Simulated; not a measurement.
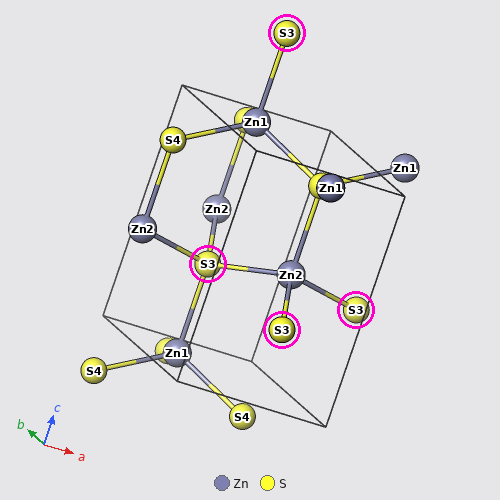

The system is ZnS (P6_3mc, No. 186; 4 atoms in the cell); the picture shows the reference structure. Atom S3 is moved over a plane while all other atoms and the cell stay fixed (its periodic images move with it) (x along [1 0 0], y along [1 2 0], z along [0 0 1] of the conventional cell). Coordinates scanned: (1) shift of S3 along x; (2) shift of S3 along y. The grid has 5 × 5 points; 15 points were computed and 10 follow by symmetry. Points are written as (first, second). Energies are in eV per cell, from the lowest grid point. The reference cell is the one listed in the database, not relaxed at this level. These are results of DFT r2SCAN, scalar-relativistic, plane waves, PAW, not measurements. Settings: cutoff 500 eV, k-mesh 6×6×4 in the order of the run's cell vectors, gaussian smearing 0.05 eV, no spin polarisation.

Its coordinates:

```xyz
4
Lattice="3.8110 0.0000 0.0000 -1.9055 3.3004 0.0000 0.0000 0.0000 6.2340" Properties=species:S:1:pos:R:3 pbc="T T T"
Zn    0.0000    2.2003    0.0000
Zn    1.9055    1.1001    3.1170
S     0.0000    2.2003    2.4001
S     1.9055    1.1001    5.5171
```

Range: shift of S3 along x from −0.30 to 0.30 Å; shift of S3 along y from −0.30 to 0.30 Å.

What will the energy surface look like?

Answer. The lowest grid point is at (0.00 Å, 0.00 Å). No other kind of well shows on this grid. The highest grid point, (−0.30 Å, −0.30 Å), lies 0.99 eV above the lowest. Near the minimum the well is nearly round, with a curvature of about 7.3 eV/Å².

```tsv
shift of S3 along y ↓, shift of S3 along x →	−0.30	−0.15	0.00	0.15	0.30
0.30	0.53	0.48	0.47	0.48	0.53
0.15	0.30	0.15	0.10	0.15	0.30
0.00	0.36	0.08	0.00	0.08	0.36
−0.15	0.61	0.20	0.07	0.20	0.61
−0.30	0.99	0.42	0.25	0.42	0.99
```

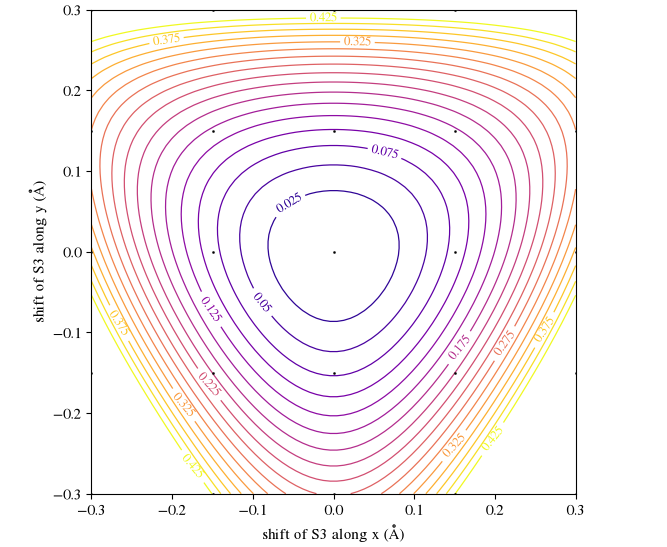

The picture shows contour lines labelled in eV (none above 0.425), dots at the grid points. Between grid points the surface is interpolated.
